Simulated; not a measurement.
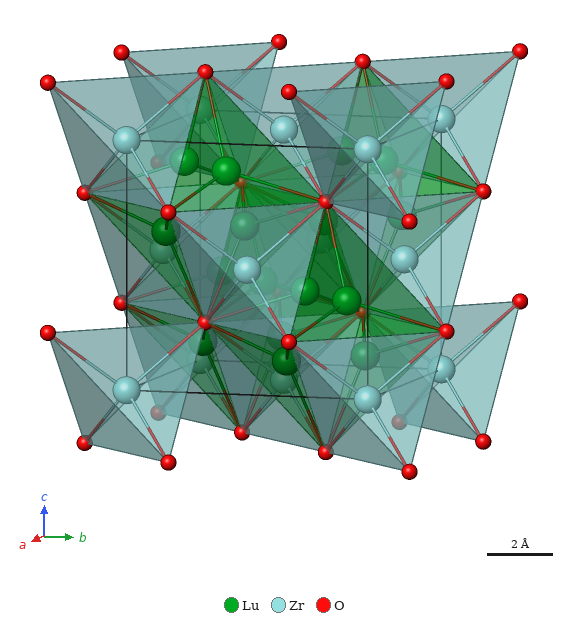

Figure 1. The input geometry (polyhedral view of the cell 4 times as large as that of the calculation, set on its symmetry axes, seen slightly off an axis; polyhedra are completed across the faces of the cell). An atom can appear more than once, as a periodic image.

## Lu4ZrO: single-point calculation

System: Lu4ZrO (F-43m, 6 atoms in the cell).
Method: DFT PBE, scalar-relativistic, plane waves, PAW, no spin polarisation.

The structure was made by a generator, so it may or may not be a known phase. Figures and captions count atoms from 1; the log counts them from 0 in places.

## Input
```yaml
crystal:
  lattice:
    - [0.0, 3.92651188, 3.92651188]
    - [3.92651188, 0.0, 3.92651188]
    - [3.92651188, 3.92651188, 0.0]
  atoms:
    - { symbol: Lu, position: [0.62506567, 0.124803, 0.62506567] }
    - { symbol: Lu, position: [0.62506567, 0.62506567, 0.124803] }
    - { symbol: Lu, position: [0.62506567, 0.62506567, 0.62506567] }
    - { symbol: Lu, position: [0.124803, 0.62506567, 0.62506567] }
    - { symbol: Zr, position: [0.0, 0.0, 0.0] }
    - { symbol: O, position: [0.25, 0.25, 0.25] }
basis:
  ecutwfc: 420
kpoints:
  mp_grid: { grid: [4, 4, 4] }
hamiltonian:
  xc: pbe
scf:
  occupations: { method: gaussian, width: 0.1 }
  lower_state_search: "off"
output:
  forces: true
  stress: true
  eigenvalues: true
```

Run on 1 thread of Arm Neoverse V1, 24 GiB of memory available, shared host.

Launch command:
```bash
dft run input.yaml --threads 1 --pin off --max-ram 2560MiB --backend cpu --events-out ev --progress --plain --runs-dir out
```

## What the program printed
```
Engine: dft, aarch64-unknown-linux-gnu
Pseudopotentials: kind: paw
Pseudopotential: Lu, paw, valence charge 25, recommended cutoff 420 eV (normal), Lu.paw
Pseudopotential: Zr, paw, valence charge 12, recommended cutoff 420 eV (normal), Zr.paw
Pseudopotential: O, paw, valence charge 6, recommended cutoff 420 eV (normal), O.paw
Functional definition: PBE
  parameter kappa = 0.804
  parameter beta = 0.06672455060314922
  exchange = pbe_x(kappa = kappa, mu = beta*pi^2/3)
  correlation = pbe_c(beta = beta)
Crystal: 6 atoms, lattice volume = 121.074 Å³
Basis set: ecut = 420 eV, 2421 PW (Γ), exchange–correlation on 80×80×80 points (8 copies of the dense FFT grid, shifted against one another)
Bands: 71, of which v1, the nominal top of the filled ones, is band 59 counted from 1 (58 counted from 0)
Symmetry: 24 space group operations
Space group: F-43m (ITA 216), of the structure as read, at distance tolerance 4.9e-5 Å
k-points: 8 of 64 (time reversal used)
Non-local potential: Lu, projectors of the file, l = 0: 3, l = 1: 2, l = 2: 2, l = 3: 3
Non-local potential: Zr, projectors of the file, l = 0: 3, l = 1: 2, l = 2: 2, l = 3: 2
Non-local potential: O, projectors of the file, l = 0: 2, l = 1: 2, l = 2: 1
PAW form: soft (Blöchl's): semilocal exchange-correlation on the pseudo side does not see the compensation charge
PAW one-centre angular grid: Lu, 590 points (default); XC on 64 Gauss nodes
PAW one-centre angular grid: Zr, 590 points (default); XC on 64 Gauss nodes
PAW one-centre angular grid: O, 110 points (default); XC on 64 Gauss nodes
Initial density: superposition of atomic densities (neutral atoms: chi_scale 0, normalization atom), corrected by the library's trained network
Initial wavefunctions: pseudopotential atomic-orbital guess
Functional: x = pbe(κ = 0.804, μ = 0.2195149727645171), c = pbe(β = 0.06672455060314922)
SCF iter   1: F=—  HF=-63672.158074 eV  |F-HF|=—  |Δ(HF+E_count)|=         —  Δρ=7.55e-3  dr2=1.11e-1  ethr=1.77e-3  ⟨swp⟩=6.0  Hψ=2482  notcnv=0
preconditioner: auto → Kerker (q_TF=auto, 2.717 Å⁻¹)  [metal: Δε(μ)=0.006 eV  Ē_g=12.508 eV  σ=0.100 eV  W_gap=0.03  n_scr=50 (ndim 8)  ℏωp=35.1 eV  f_vac=0.000  D(μ)=8.70/eV (n_scr^D=112)]
SCF iter   2: F=—  HF=-63672.139350 eV  |F-HF|=—  |Δ(HF+E_count)|=   1.87e-2  Δρ=4.62e-3  dr2=4.20e-2  ethr=9.42e-5  ⟨swp⟩=2.4  Hψ=1227  notcnv=0  defer=2
SCF iter   3: F=—  HF=-63672.135556 eV  |F-HF|=—  |Δ(HF+E_count)|=   3.79e-3  Δρ=1.37e-3  dr2=3.46e-3  ethr=3.56e-5  ⟨swp⟩=3.0  Hψ=1037  notcnv=0  defer=2
SCF iter   4: F=—  HF=-63672.135368 eV  |F-HF|=—  |Δ(HF+E_count)|=   1.88e-4  Δρ=8.79e-4  dr2=9.23e-4  ethr=2.93e-6  ⟨swp⟩=3.0  Hψ=1285  notcnv=0  defer=2
SCF iter   5: F=—  HF=-63672.135311 eV  |F-HF|=—  |Δ(HF+E_count)|=   5.67e-5  Δρ=4.32e-4  dr2=2.75e-4  ethr=7.82e-7  ⟨swp⟩=3.2  Hψ=1233  notcnv=0  defer=2
SCF iter   6: F=—  HF=-63672.135121 eV  |F-HF|=—  |Δ(HF+E_count)|=   1.91e-4  Δρ=2.10e-4  dr2=7.14e-5  ethr=2.33e-7  ⟨swp⟩=3.1  Hψ=1247  notcnv=0  defer=2
SCF iter   7: F=—  HF=-63672.135115 eV  |F-HF|=—  |Δ(HF+E_count)|=   5.99e-6  Δρ=5.63e-5  dr2=5.94e-6  ethr=6.05e-8  ⟨swp⟩=2.0  Hψ=943  notcnv=0  defer=2
SCF iter   8: F=—  HF=-63672.135114 eV  |F-HF|=—  |Δ(HF+E_count)|=   2.96e-7  Δρ=2.02e-5  dr2=5.04e-7  ethr=5.03e-9  ⟨swp⟩=2.0  Hψ=947  notcnv=0  defer=2
SCF iter   9: F=-63672.135114 eV  HF=-63672.135114 eV  |F-HF|=1.80e-8  |Δ(HF+E_count)|=   5.33e-8  Δρ=5.61e-6  dr2=3.45e-8  ethr=8.47e-11  ⟨swp⟩=14.1  Hψ=3982  notcnv=0
SCF 1 converged in 9 iterations: F = -63672.135114 eV  dr2 = 3.45e-8
  greatest PAW one-centre occupation: 0.998 electrons in one spin orbital (limit 2), on the Lu atom at site 3 (counted from 0), in its partial waves of l = 0
SCF converged after 9 iterations
Free energy (F): -63672.135114 eV
Harris-Foulkes:  -63672.135114 eV  (|F-HF|=1.80e-8)
Internal energy: -63672.089558 eV  (E = F + TS)
E sigma→0 (E₀):  -63672.112336 eV
Entropy (-TS):   -0.045557 eV (-7.593 meV/atom)
Fermi energy:    16.292867 eV
--- Per-component energies (eV) ---
  E_band       = 254.944551
  E_kinetic    = 2219.708339
  E_local      = -28587.500203  (includes V_loc(G=0)·N_el)
  E_nonlocal   = 2438.542217
  E_hartree    = 12121.745063
  E_xc         = -1120.487232
  E_vxc        = -1334.999864  (∫ρ·V_xc dr)
  E_paw        = -32615.255548  (= ΣΔE_a)
  E_vpaw       = 1275.684926  (= ΣTr[D̂ρ^β])
  E_aug_tail   = 0.002398  (compensation charges beyond the density's cutoff)
  E_ewald      = -18128.844592
  E_smearing   = -0.045557  (= −TS)
  E_closure    = 0.000000  (closes the sum)
  Σ components = -63672.135114   (vs F -63672.135114, Δ=0.00e0)
--- Forces (eV/Å), atoms counted from 1 ---
  atom   1  Lu    -0.11251051     0.11251051    -0.11251051
  atom   2  Lu    -0.11251051    -0.11251051     0.11251051
  atom   3  Lu     0.11251051     0.11251051     0.11251051
  atom   4  Lu     0.11251051    -0.11251051    -0.11251051
  atom   5  Zr     0.00000000     0.00000000     0.00000000
  atom   6  O     -0.00000000    -0.00000000     0.00000000
  max |Σ_I F_I| component: 6.48e-17 eV/Å
--- Stress (GPa, compression-positive) ---
       18.588337       0.000000       0.000000
        0.000000      18.588337       0.000000
        0.000000       0.000000      18.588337
  P = ⅓ Tr σ = 18.5883 GPa (185.883 kbar)
--- Band table (eV; the first three rows and the last of 8) ---
  k-point 0: bands = ["-39.6335", "-39.3321", "-39.3321", "-39.3321", "-32.1010", "-12.2399", "-11.0102", "-11.0102", "-11.0102", "-10.5387", "-10.5387", "-10.1286", "-10.1286", "-10.1286", "-9.5477", "-9.5477", "-9.5477", "-9.3018", "-9.3018", "-9.3018", "-0.3302", "10.8028", "11.3987", "11.5002", "11.5002", "11.5002", "11.5306", "11.5306", "11.5767", "11.5767", "11.5767", "11.6800", "11.6908", "11.6908", "11.6908", "11.7308", "11.7308", "11.7308", "11.7379", "11.7379", "11.7792", "11.7792", "11.7792", "11.7944", "11.7944", "11.7944", "11.8105", "11.8340", "11.8340", "11.8340", "13.1509", "13.1952", "13.1952", "13.1952", "14.2769", "14.2769", "14.2769", "16.3077", "16.3077", "16.6685", "16.6685", "16.6685", "17.6432", "17.6432", "18.2878", "18.2878", "18.2878", "21.8012", "21.8012", "21.8012", "21.8469"]
  k-point 1: bands = ["-39.6027", "-39.3646", "-39.3322", "-39.3322", "-32.1011", "-12.0272", "-10.9204", "-10.9151", "-10.9151", "-10.5012", "-10.5012", "-10.1480", "-10.0960", "-10.0960", "-9.7075", "-9.7075", "-9.6903", "-9.5473", "-9.3381", "-9.3381", "-0.3181", "11.2457", "11.4170", "11.4989", "11.5219", "11.5219", "11.5383", "11.5383", "11.5810", "11.5894", "11.5894", "11.6435", "11.6823", "11.6823", "11.7071", "11.7072", "11.7072", "11.7097", "11.7304", "11.7304", "11.7613", "11.7613", "11.7671", "11.7707", "11.7707", "11.7858", "11.7916", "11.7916", "11.8042", "11.8321", "13.1230", "13.3141", "13.3141", "13.9489", "14.7185", "14.7185", "14.8339", "16.0799", "16.1633", "16.1633", "16.8709", "16.8709", "17.8733", "17.8843", "17.8843", "18.4759", "18.4759", "20.3588", "21.0250", "21.0530", "21.0530"]
  k-point 2: bands = ["-39.5595", "-39.4094", "-39.3323", "-39.3323", "-32.1013", "-11.7796", "-10.8410", "-10.8410", "-10.5029", "-10.4578", "-10.3065", "-10.3065", "-10.1479", "-10.1174", "-10.1174", "-9.9652", "-9.9652", "-9.5470", "-9.3583", "-9.3583", "-0.3071", "11.4364", "11.4896", "11.5376", "11.5422", "11.5422", "11.5630", "11.5671", "11.5671", "11.6066", "11.6066", "11.6419", "11.6419", "11.6780", "11.6780", "11.6978", "11.7154", "11.7154", "11.7319", "11.7319", "11.7323", "11.7403", "11.7554", "11.7602", "11.7602", "11.7823", "11.7823", "11.8019", "11.8312", "11.8432", "13.3959", "13.4413", "13.4413", "14.6363", "15.1153", "15.1153", "15.1547", "16.1254", "16.1254", "16.1978", "17.1521", "17.1521", "17.4071", "18.0536", "18.0536", "18.2902", "18.9601", "18.9601", "20.3597", "20.3597", "20.5506"]
  k-point 7: bands = ["-39.4856", "-39.4841", "-39.3325", "-39.3325", "-32.1014", "-11.2422", "-11.2231", "-10.6756", "-10.5951", "-10.4110", "-10.3454", "-10.3334", "-10.2521", "-10.0569", "-9.9824", "-9.9636", "-9.7730", "-9.7558", "-9.5567", "-9.5553", "-0.3011", "11.4795", "11.4925", "11.5167", "11.5203", "11.5617", "11.5699", "11.5745", "11.5790", "11.6034", "11.6079", "11.6478", "11.6532", "11.6616", "11.6651", "11.6931", "11.7062", "11.7098", "11.7163", "11.7286", "11.7293", "11.7331", "11.7444", "11.7594", "11.7599", "11.7604", "11.7657", "11.7769", "11.7771", "12.7249", "13.0719", "13.1304", "14.5119", "14.8781", "14.9070", "15.4749", "15.8914", "16.0261", "16.2749", "16.4545", "16.5729", "17.1238", "17.2549", "17.8893", "18.1264", "18.2508", "18.5206", "19.2359", "19.2436", "19.3259", "19.9496"]
```

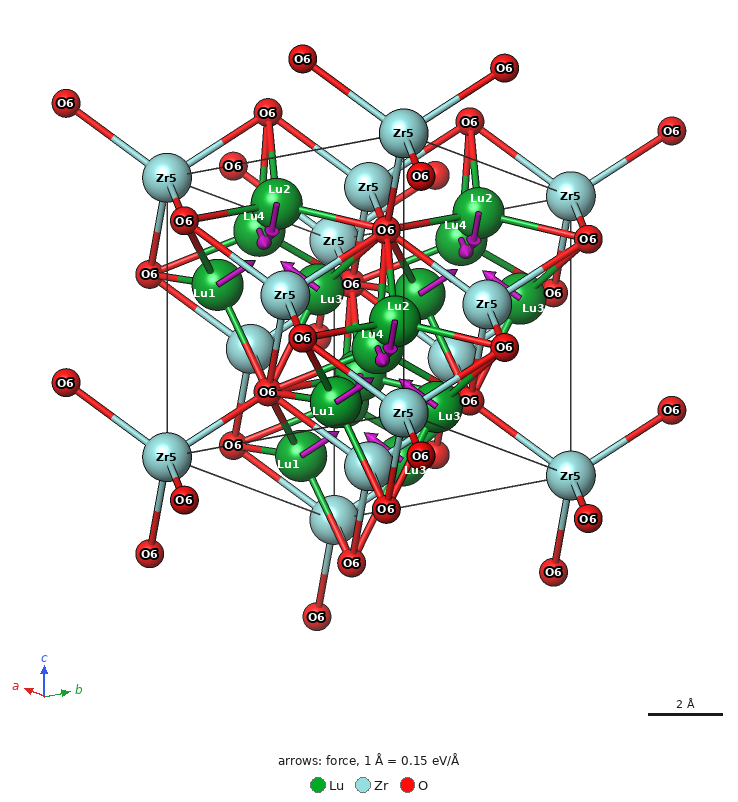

Figure 2. Forces on the atoms as pink arrows (ball-and-stick view of the cell 4 times as large as that of the calculation, set on its symmetry axes, seen at an oblique angle; bonded neighbours outside the cell are drawn too; atoms are numbered from 1 in the order of the input). The largest act on all 4 Lu atoms (0.19 eV/Å). The geometry is not a stationary point of this energy.

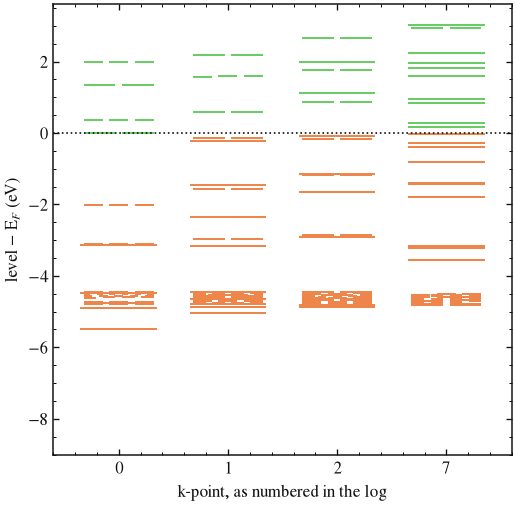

Figure 3. Kohn–Sham levels near the Fermi level (dotted) at the few k-points that the log prints; levels within 0.02 eV of each other stand side by side. The system is metallic on the full mesh.

## Results in brief

```csv
quantity,value
outcome,converged
space group (tolerance 0.01 Å),F-43m (216)
electrons treated,118
free energy,−63672.1351 eV
Fermi energy,16.293 eV
gap on the k-point mesh,none (metallic)
pressure,18.59 GPa
largest force (length of the vector),0.195 eV/Å
wall time,9.2 s
peak memory,0.39 GiB
```

## Notes

The cell is under a pressure of 18.6 GPa at this level, so it is not at its equilibrium volume.
